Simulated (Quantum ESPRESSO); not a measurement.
## SnO: projected density-of-states run (part 1 of 2)

- system: SnO (P4/nmm, 4 atoms in the cell)
- method: Kohn-Sham DFT of a periodic cell, PBE with D3M(BJ), spin-orbit coupling, PseudoDojo 0.4 FR PBE standard, no spin polarisation (Quantum ESPRESSO 7.5)

The structure derives from a Materials Project entry.

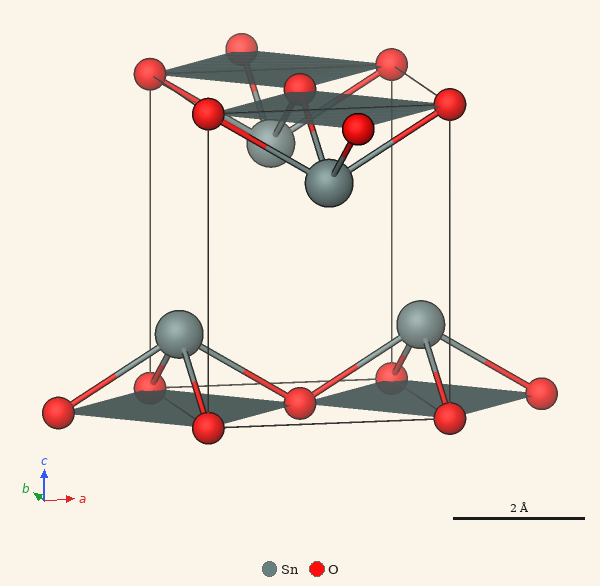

**Figure 1.** The structure as given in the input (polyhedral view of the cell of the calculation, seen slightly off an axis; polyhedra are completed across the faces of the cell). An atom can appear more than once, as a periodic image.

The input
```
&CONTROL
  calculation = 'scf'
  prefix = 'pwscf'
  outdir = './tmp'
  pseudo_dir = './pseudo'
  tprnfor = .true.
  tstress = .true.
  disk_io = 'low'
/
&SYSTEM
  ibrav = 0
  nat = 4
  ntyp = 2
  ecutwfc = 84
  nbnd = 56
  occupations = 'fixed'
  noncolin = .true.
  lspinorb = .true.
  vdw_corr = 'grimme-d3'
  dftd3_version = 6
/
&ELECTRONS
  conv_thr = 8d-10
  electron_maxstep = 120
  mixing_beta = 0.5
  mixing_mode = 'local-TF'
  mixing_ndim = 4
  diagonalization = 'paro'
/
ATOMIC_SPECIES
Sn   118.7100 Sn.upf
O     15.9990 O.upf
CELL_PARAMETERS angstrom
   3.8136952200    0.0000000000    0.0000000000
   0.0000000000    3.8136952200    0.0000000000
   0.0000000000    0.0000000000    4.8869133000
ATOMIC_POSITIONS angstrom
Sn     1.9068476100    0.0000000000    3.7366616531
Sn     0.0000000000    1.9068476100    1.1502516469
O      0.0000000000    0.0000000000    0.0000000000
O      1.9068476100    1.9068476100    0.0000000000
K_POINTS automatic
4 4 3 0 0 0
```

File pp_density.in
```
&INPUTPP
  prefix = 'pwscf'
  outdir = './tmp'
  filplot = 'density.dat'
  plot_num = 0
/
&PLOT
  nfile = 1
  filepp(1) = 'density.dat'
  iflag = 3
  output_format = 6
  fileout = 'density.cube'
/
```

File pp_potential.in
```
&INPUTPP
  prefix = 'pwscf'
  outdir = './tmp'
  filplot = 'potential.dat'
  plot_num = 11
/
&PLOT
  nfile = 1
  filepp(1) = 'potential.dat'
  iflag = 3
  output_format = 6
  fileout = 'potential.cube'
/
```

File nscf.in
```
&CONTROL
  calculation = 'nscf'
  prefix = 'pwscf'
  outdir = './tmp'
  pseudo_dir = './pseudo'
  disk_io = 'low'
/
&SYSTEM
  ibrav = 0
  nat = 4
  ntyp = 2
  ecutwfc = 84
  nbnd = 56
  occupations = 'tetrahedra_opt'
  noncolin = .true.
  lspinorb = .true.
  vdw_corr = 'grimme-d3'
  dftd3_version = 6
/
&ELECTRONS
  conv_thr = 1d-08
  electron_maxstep = 120
  mixing_beta = 0.5
  mixing_mode = 'local-TF'
  mixing_ndim = 4
  diagonalization = 'paro'
/
ATOMIC_SPECIES
Sn   118.7100 Sn.upf
O     15.9990 O.upf
CELL_PARAMETERS angstrom
   3.8136952200    0.0000000000    0.0000000000
   0.0000000000    3.8136952200    0.0000000000
   0.0000000000    0.0000000000    4.8869133000
ATOMIC_POSITIONS angstrom
Sn     1.9068476100    0.0000000000    3.7366616531
Sn     0.0000000000    1.9068476100    1.1502516469
O      0.0000000000    0.0000000000    0.0000000000
O      1.9068476100    1.9068476100    0.0000000000
K_POINTS automatic
6 6 5 0 0 0
```

File projwfc.in
```
&PROJWFC
  prefix = 'pwscf'
  outdir = './tmp'
  filpdos = 'p'
  Emin = -5
  Emax = 20
  DeltaE = 0.05
/
```

Launched with:
```bash
OMP_NUM_THREADS=1 pw.x -in pw.in > pw.out
OMP_NUM_THREADS=1 pp.x -in pp_density.in > pp_density.out
OMP_NUM_THREADS=1 pp.x -in pp_potential.in > pp_potential.out
OMP_NUM_THREADS=1 pw.x -in nscf.in > nscf.out
OMP_NUM_THREADS=1 projwfc.x -in projwfc.in > projwfc.out
```

The program's output
```
This program is part of the open-source Quantum ESPRESSO suite
     for quantum simulation of materials; please cite
         "P. Giannozzi et al., J. Phys.:Condens. Matter 21 395502 (2009);
         "P. Giannozzi et al., J. Phys.:Condens. Matter 29 465901 (2017);
         "P. Giannozzi et al., J. Chem. Phys. 152 154105 (2020);
          URL
     in publications or presentations arising from this work. More details at

     Message from routine setup:
     using ibrav=0 with symmetry is DISCOURAGED, use correct ibrav instead

     G-vector sticks info
     --------------------
     sticks:   dense  smooth     PW     G-vecs:    dense   smooth      PW
     Sum        1389    1389    401                49833    49833    7677

     Using Slab Decomposition

     bravais-lattice index     =            0
     lattice parameter (alat)  =       7.2068  a.u.
     unit-cell volume          =     479.6486 (a.u.)^3
     number of atoms/cell      =            4
     number of atomic types    =            2
     number of electrons       =        40.00
     number of Kohn-Sham states=           56
     kinetic-energy cutoff     =      84.0000  Ry
     charge density cutoff     =     336.0000  Ry
     scf convergence threshold =      8.0E-10
     mixing beta               =       0.5000
     number of iterations used =            4  local-TF  mixing
     Exchange-correlation= PBE
                           (   1   4   3   4   0   0   0)
     Non magnetic calculation with spin-orbit

     celldm(1)=   7.206839  celldm(2)=   0.000000  celldm(3)=   0.000000
     celldm(4)=   0.000000  celldm(5)=   0.000000  celldm(6)=   0.000000

     crystal axes: (cart. coord. in units of alat)
               a(1) = (   1.000000   0.000000   0.000000 )
               a(2) = (   0.000000   1.000000   0.000000 )
               a(3) = (   0.000000   0.000000   1.281412 )

     reciprocal axes: (cart. coord. in units 2 pi/alat)
               b(1) = (  1.000000  0.000000  0.000000 )
               b(2) = (  0.000000  1.000000  0.000000 )
               b(3) = (  0.000000  0.000000  0.780389 )

     PseudoPot. # 1 for Sn read from file:
     Sn.upf
     Pseudo is Norm-conserving + core correction, Zval = 14.0
     Generated using ONCVPSP code by D. R. Hamann
     Using radial grid of 1668 points, 10 beta functions with:
                l(1) =   0
                l(2) =   0
                l(3) =   1
                l(4) =   1
                l(5) =   1
                l(6) =   1
                l(7) =   2
                l(8) =   2
                l(9) =   2
               l(10) =   2

     PseudoPot. # 2 for O  read from file:
     O.upf
     Pseudo is Norm-conserving + core correction, Zval =  6.0
     Generated using ONCVPSP code by D. R. Hamann
     Using radial grid of  936 points,  8 beta functions with:
                l(1) =   0
                l(2) =   0
                l(3) =   1
                l(4) =   1
                l(5) =   1
                l(6) =   1
                l(7) =   2
                l(8) =   2

     atomic species   valence    mass     pseudopotential
     Sn               14.00   118.71000     Sn( 1.00)
     O                 6.00    15.99900     O ( 1.00)

     16 Sym. Ops., with inversion, found ( 8 have fractional translation)

   Cartesian axes

     site n.     atom                  positions (alat units)
         1        Sn     tau(   1) = (   0.5000000   0.0000000   0.9798008  )
         2        Sn     tau(   2) = (   0.0000000   0.5000000   0.3016108  )
         3        O      tau(   3) = (   0.0000000   0.0000000   0.0000000  )
         4        O      tau(   4) = (   0.5000000   0.5000000   0.0000000  )

     --------------------------------------------
     DFT-D3 Dispersion Correction (3-body terms):
     --------------------------------------------
       Reference C6 values for interpolation:

         atom   Coordination number   C6
         O          0.000            31.01
         O          0.993            25.63
         O          1.989            20.74
         Sn         0.000          1255.14
         Sn         0.951          1084.09
         Sn         1.950          1010.83
         Sn         2.926           818.29
         Sn         3.912           672.20

       Values used:

         atom   Coordination number  R0_AB[au]  C6      C8
         Sn         6.026            3.957    672.20  84369.06
         Sn         6.026            3.957    672.20  84369.06
         O          3.597            2.345     20.74    418.58
         O          3.597            2.345     20.74    418.58

         Molecular C6 ( Ry / a.u.^6 ) =      3650.19

     number of k points=    12
                       cart. coord. in units 2pi/alat
        k(    1) = (   0.0000000   0.0000000   0.0000000), wk =   0.0208333
        k(    2) = (   0.0000000   0.0000000   0.2601298), wk =   0.0416667
        k(    3) = (   0.0000000   0.2500000   0.0000000), wk =   0.0833333
        k(    4) = (   0.0000000   0.2500000   0.2601298), wk =   0.1666667
        k(    5) = (   0.0000000  -0.5000000   0.0000000), wk =   0.0416667
        k(    6) = (   0.0000000  -0.5000000   0.2601298), wk =   0.0833333
        k(    7) = (   0.2500000   0.2500000   0.0000000), wk =   0.0833333
        k(    8) = (   0.2500000   0.2500000   0.2601298), wk =   0.1666667
        k(    9) = (   0.2500000  -0.5000000   0.0000000), wk =   0.0833333
        k(   10) = (   0.2500000  -0.5000000   0.2601298), wk =   0.1666667
        k(   11) = (  -0.5000000  -0.5000000   0.0000000), wk =   0.0208333
        k(   12) = (  -0.5000000  -0.5000000   0.2601298), wk =   0.0416667

     Dense  grid:    49833 G-vectors     FFT dimensions: (  48,  48,  54)

     Initial potential from superposition of free atoms

     starting charge      39.9968, renormalised to      40.0000
     Starting wfcs are   52 randomized atomic wfcs +    4 random wfcs

     Self-consistent Calculation

     iteration #  1     ecut=    84.00 Ry     beta= 0.50
     ParO style diagonalization
     ethr =  1.00E-02,  avg # of iterations =  5.8

     total energy              =    -381.37367551 Ry
     estimated scf accuracy    <       1.06166485 Ry

     iteration #  2     ecut=    84.00 Ry     beta= 0.50
     ParO style diagonalization
     ethr =  2.65E-03,  avg # of iterations =  3.1

     total energy              =    -381.40800453 Ry
     estimated scf accuracy    <       0.14511506 Ry

     iteration #  3     ecut=    84.00 Ry     beta= 0.50
     ParO style diagonalization
     ethr =  3.63E-04,  avg # of iterations =  3.8

     total energy              =    -381.42132682 Ry
     estimated scf accuracy    <       0.01480344 Ry

     iteration #  4     ecut=    84.00 Ry     beta= 0.50
     ParO style diagonalization
     ethr =  3.70E-05,  avg # of iterations =  4.3

     total energy              =    -381.42162938 Ry
     estimated scf accuracy    <       0.00175423 Ry

     iteration #  5     ecut=    84.00 Ry     beta= 0.50
     ParO style diagonalization
     ethr =  4.39E-06,  avg # of iterations =  4.3

     total energy              =    -381.42199466 Ry
     estimated scf accuracy    <       0.00021762 Ry

     iteration #  6     ecut=    84.00 Ry     beta= 0.50
     ParO style diagonalization
     ethr =  5.44E-07,  avg # of iterations =  4.1

     total energy              =    -381.42202484 Ry
     estimated scf accuracy    <       0.00000549 Ry

     iteration #  7     ecut=    84.00 Ry     beta= 0.50
     ParO style diagonalization
     ethr =  1.37E-08,  avg # of iterations =  4.6

     total energy              =    -381.42202583 Ry
     estimated scf accuracy    <       0.00000087 Ry

     iteration #  8     ecut=    84.00 Ry     beta= 0.50
     ParO style diagonalization
     ethr =  2.17E-09,  avg # of iterations =  4.6

     total energy              =    -381.42202594 Ry
     estimated scf accuracy    <       0.00000006 Ry

     iteration #  9     ecut=    84.00 Ry     beta= 0.50
     ParO style diagonalization
     ethr =  1.41E-10,  avg # of iterations =  4.1

     total energy              =    -381.42202594 Ry
     estimated scf accuracy    <       0.00000002 Ry

     iteration # 10     ecut=    84.00 Ry     beta= 0.50
     ParO style diagonalization
     ethr =  4.93E-11,  avg # of iterations =  5.2

     End of self-consistent calculation

          k = 0.0000 0.0000 0.0000 (  6199 PWs)   bands (ev):

   -12.3084 -12.3084 -12.1454 -12.1454 -12.1297 -12.1297 -12.0814 -12.0814
   -11.3233 -11.3233 -11.1399 -11.1399 -11.1059 -11.1059 -11.0850 -11.0850
   -11.0599 -11.0599 -11.0186 -11.0186 -10.1411 -10.1411  -7.4911  -7.4911
     2.3667   2.3667   3.4110   3.4110   3.7390   3.7390   3.8304   3.8304
     6.5477   6.5477   6.8120   6.8120   6.8881   6.8881  10.0186  10.0186
    12.0575  12.0575  14.2111  14.2111  14.5908  14.5908  14.8684  14.8684
    15.4727  15.4727  15.9578  15.9578  16.8289  16.8289  17.2903  17.2903

          k = 0.0000 0.0000 0.2601 (  6279 PWs)   bands (ev):

   -12.3063 -12.3063 -12.1418 -12.1418 -12.1220 -12.1220 -12.0873 -12.0873
   -11.3289 -11.3289 -11.1300 -11.1300 -11.0993 -11.0993 -11.0879 -11.0879
   -11.0607 -11.0607 -11.0375 -11.0375 -10.1159 -10.1159  -7.4916  -7.4916
     1.1437   1.1437   3.8124   3.8124   3.9058   3.9058   5.7094   5.7094
     6.4998   6.4998   6.7979   6.7979   6.8779   6.8779   8.8102   8.8102
    11.6513  11.6513  13.1206  13.1206  13.4767  13.4767  13.9935  13.9935
    17.2614  17.2614  17.4518  17.4518  17.8567  17.8567  17.9817  17.9817

          k = 0.0000 0.2500 0.0000 (  6243 PWs)   bands (ev):

   -12.2980 -12.2980 -12.1507 -12.1507 -12.1210 -12.1210 -12.1114 -12.1114
   -11.3423 -11.3423 -11.1781 -11.1781 -11.1208 -11.1208 -11.0939 -11.0939
   -11.0572 -11.0572 -11.0452 -11.0452  -9.6450  -9.6450  -7.8013  -7.8013
     2.2146   2.2146   3.3675   3.3675   4.0849   4.0849   4.1969   4.1969
     5.9112   5.9112   6.3327   6.3327   6.4759   6.4759   9.5368   9.5368
    12.8109  12.8109  13.4093  13.4093  14.6640  14.6640  15.1109  15.1109
    15.2959  15.2959  16.0305  16.0305  17.3295  17.3295  20.4359  20.4359

          k = 0.0000 0.2500 0.2601 (  6247 PWs)   bands (ev):

   -12.2968 -12.2968 -12.1487 -12.1487 -12.1249 -12.1249 -12.1124 -12.1124
   -11.3447 -11.3447 -11.1778 -11.1778 -11.1185 -11.1185 -11.0983 -11.0983
   -11.0564 -11.0564 -11.0432 -11.0432  -9.6206  -9.6206  -7.7962  -7.7962
     1.4693   1.4693   3.7055   3.7055   4.2384   4.2384   4.4224   4.4224
     5.9743   5.9743   6.3283   6.3283   7.2384   7.2384   8.9933   8.9933
    11.7164  11.7164  12.9524  12.9524  13.9199  13.9199  15.6563  15.6563
    16.0469  16.0469  17.2700  17.2700  18.1658  18.1658  20.1914  20.1914

          k = 0.0000-0.5000 0.0000 (  6238 PWs)   bands (ev):

   -12.2371 -12.2371 -12.2371 -12.2371 -12.1174 -12.1174 -12.1174 -12.1174
   -11.2896 -11.2896 -11.2896 -11.2896 -11.1027 -11.1027 -11.1027 -11.1027
   -11.0472 -11.0472 -11.0472 -11.0472  -8.6603  -8.6603  -8.6603  -8.6603
     2.5622   2.5622   2.5622   2.5622   5.0217   5.0217   5.0217   5.0217
     5.2012   5.2012   5.2012   5.2012   7.3493   7.3493   7.3493   7.3493
    13.1402  13.1402  13.1402  13.1402  15.7385  15.7385  15.7385  15.7385
    16.1199  16.1199  16.1199  16.1199  18.5918  18.5918  18.5918  18.5918

          k = 0.0000-0.5000 0.2601 (  6218 PWs)   bands (ev):

   -12.2379 -12.2379 -12.2379 -12.2379 -12.1225 -12.1225 -12.1225 -12.1225
   -11.2859 -11.2859 -11.2859 -11.2859 -11.1119 -11.1119 -11.1119 -11.1119
   -11.0372 -11.0372 -11.0372 -11.0372  -8.6422  -8.6422  -8.6422  -8.6422
     2.4587   2.4587   2.4587   2.4587   4.6724   4.6724   4.6724   4.6724
     5.2220   5.2220   5.2220   5.2220   8.0683   8.0683   8.0683   8.0683
    12.6871  12.6871  12.6871  12.6871  15.5041  15.5041  15.5041  15.5041
    16.4129  16.4129  16.4129  16.4129  19.2658  19.2658  19.2658  19.2658

          k = 0.2500 0.2500 0.0000 (  6239 PWs)   bands (ev):

   -12.3037 -12.3037 -12.1647 -12.1647 -12.1149 -12.1149 -12.1132 -12.1132
   -11.3715 -11.3715 -11.1999 -11.1999 -11.1090 -11.1090 -11.0960 -11.0960
   -11.0463 -11.0463 -11.0337 -11.0337  -9.2883  -9.2883  -7.9662  -7.9662
     1.6766   1.6766   2.7293   2.7293   4.0444   4.0444   5.3444   5.3444
     5.5921   5.5921   5.9694   5.9694   7.2356   7.2356   9.3288   9.3288
    11.9616  11.9616  13.1165  13.1165  14.1124  14.1124  14.6088  14.6088
    16.0650  16.0650  16.6134  16.6134  17.9295  17.9295  18.8003  18.8003
```

Run time: the Quantum ESPRESSO run behind this (4 atoms in its input) took 6 min of wall time on one thread of Intel Xeon Platinum 8581C (Emerald Rapids). The host was shared with other jobs, which can slow a run.
